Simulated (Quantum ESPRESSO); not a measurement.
# Band structure of AgCl

AgCl in the cubic space group Fm3̄m, with a = 5.597 Å. The plot shows bands taken from a PBE calculation by Quantum ESPRESSO (a plane-wave cutoff of 1007 eV). Dots are the computed points. Zero is the top of the valence band.

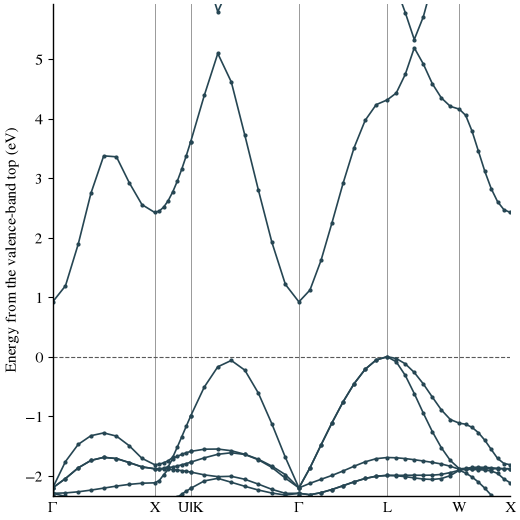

On the lines shown, the highest filled state is at L, the lowest empty one at Γ. The gap between them is 0.92 eV and indirect; the smallest vertical gap is 2.91 eV, between Γ and K (about 12 % of the way from Γ). PBE as a rule gives too small a gap, so the measured one is probably larger. The run leaves out spin–orbit coupling, which splits some of these bands by up to a few tenths of an eV.

| point | highest filled (eV) | lowest empty (eV) | difference (eV) |
| --- | --- | --- | --- |
| Γ | −2.20 | 0.92 | 3.12 |
| X | −1.81 | 2.42 | 4.24 |
| U | −0.99 | 3.61 | 4.61 |
| K | −0.99 | 3.61 | 4.61 |
| L | 0.00 | 4.31 | 4.31 |
| W | −1.12 | 4.16 | 5.27 |

Measured cost of this study's runs, whether or not they are used above (Quantum ESPRESSO's pw.x, PBE, AgCl, 2 atoms, cutoff 74 Ry), all on 4 MPI ranks of Intel Xeon Platinum 8259CL at 2.50GHz (Skylake/Cascade Lake), shared host:

| run | k-mesh | wall time |
| --- | --- | --- |
| SCF | 6×6×6 | 10 s |
| bands at fixed density | – | 9.2 s |

Each time is that of one step. Some steps read the files of earlier runs, which need not all be listed here.

[This study's Quantum ESPRESSO runs used version 7.5.]
